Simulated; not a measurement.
Here is a crystal structure:

```
Ta O
1.0
     3.21102    0.00000    0.00000
     0.00000    3.21102    0.00000
     0.00000    0.00000    7.34320
Ta O
4 1
Cartesian
  0.0000 0.0000 0.0000
  1.6055 1.6055 2.0764
  1.6055 1.6055 5.2668
  0.0000 0.0000 3.6716
  1.6055 1.6055 0.0000
```

**Before looking at a picture, describe the arrangement of atoms.**

The structure is one of Ta₄O. The structure has P4/mmm (No. 123) symmetry and a primitive tetragonal lattice. One cell contains 4 Ta, 1 O, 5 atoms in all. Coordination numbers (contacts within bonding distance): Ta 4 to 8 (mean 5.5) and O 6. Not all metal-metal contacts are counted.

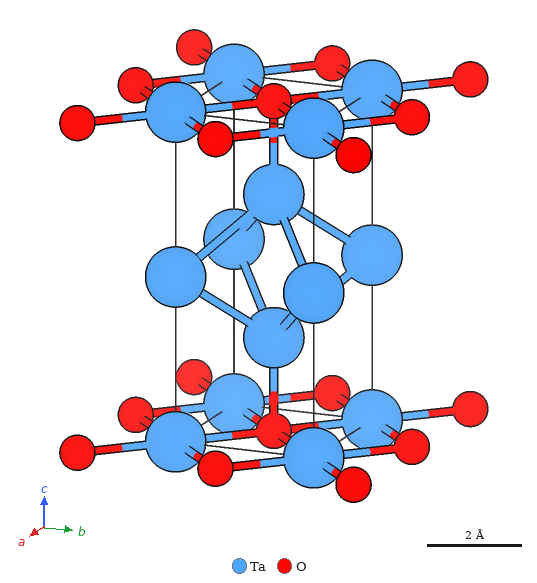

Structure drawing (ball-and-stick), viewed slightly off an axis. The lines enclose the conventional unit cell; boundary atoms appear with their images. Some neighbours outside the box are added. Colours: tantalum blue, oxygen red.

The cell started as a structure listed in the Materials Project. A relaxation with the program, DFT PBEsol, scalar-relativistic, plane waves, PAW gave the geometry drawn.

The PBEsol cell relaxation behind this (5 atoms in its input) took 2.4 min on 2 threads of Intel Xeon 6975P-C (Granite Rapids), with a peak memory of 0.87 GiB. The host was shared with other jobs. The program was a development build.
